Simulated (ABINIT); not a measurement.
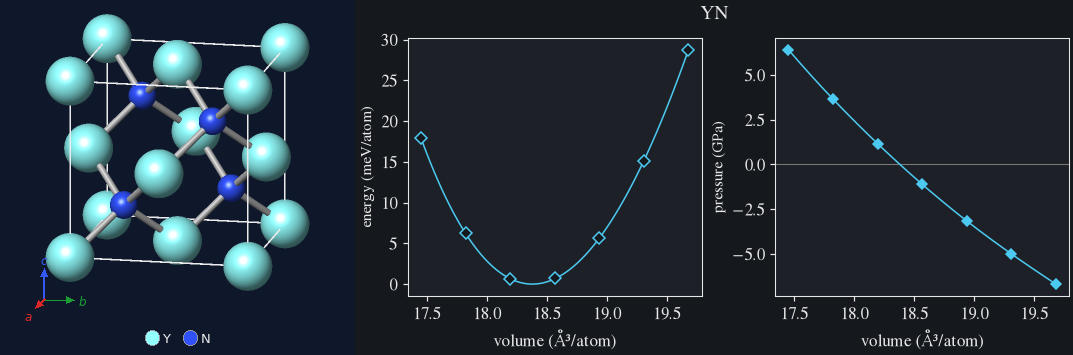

Plotted: energy and pressure against volume for YN, space group F-43m (No. 216). The conventional cell is drawn beside the plot.

The given structure:
```yaml
crystal:
  lattice:
    - [0.00000, 2.64799, 2.64799]
    - [2.64799, 0.00000, 2.64799]
    - [2.64799, 2.64799, 0.00000]
  atoms:
    - { symbol: Y, position: [0.00000, 0.00000, 0.00000] }
    - { symbol: N, position: [0.25000, 0.25000, 0.25000] }
```

How it was computed, with ABINIT 10.8.3: plane-wave DFT, no spin polarisation; energies at scaled volumes of the given cell, shape and fractions fixed, counted from the fit's minimum, third-order Birch-Murnaghan fit. Level: PBE.

k mesh 9×9×9; occupations Fermi–Dirac; smearing width 0.05 eV; potentials JTH PAW PBE v2.0; wave cutoff 707.5 eV; program settings ecut fine grid 1306.15 eV.

> Give the fitted equation-of-state parameters.

A third-order Birch–Murnaghan fit gives V0 = 18.38 Å³/atom, B0 = 112 GPa and B′ = 4.0.

> What does the pressure do across the range?

It falls from 6.41 GPa at volume 17.45 Å³/atom to −6.69 GPa at 19.68 Å³/atom, and changes sign near 18.39 Å³/atom.

Caveats: pressures at fixed basis lie under the slope of the energies.

Timing: the PBE equation of state behind this (2 atoms in its input) needed 75 s on one thread of AMD EPYC 9R45 (Zen 5). The command was `abinit run.abi > log 2>&1`. The host was shared with other jobs.
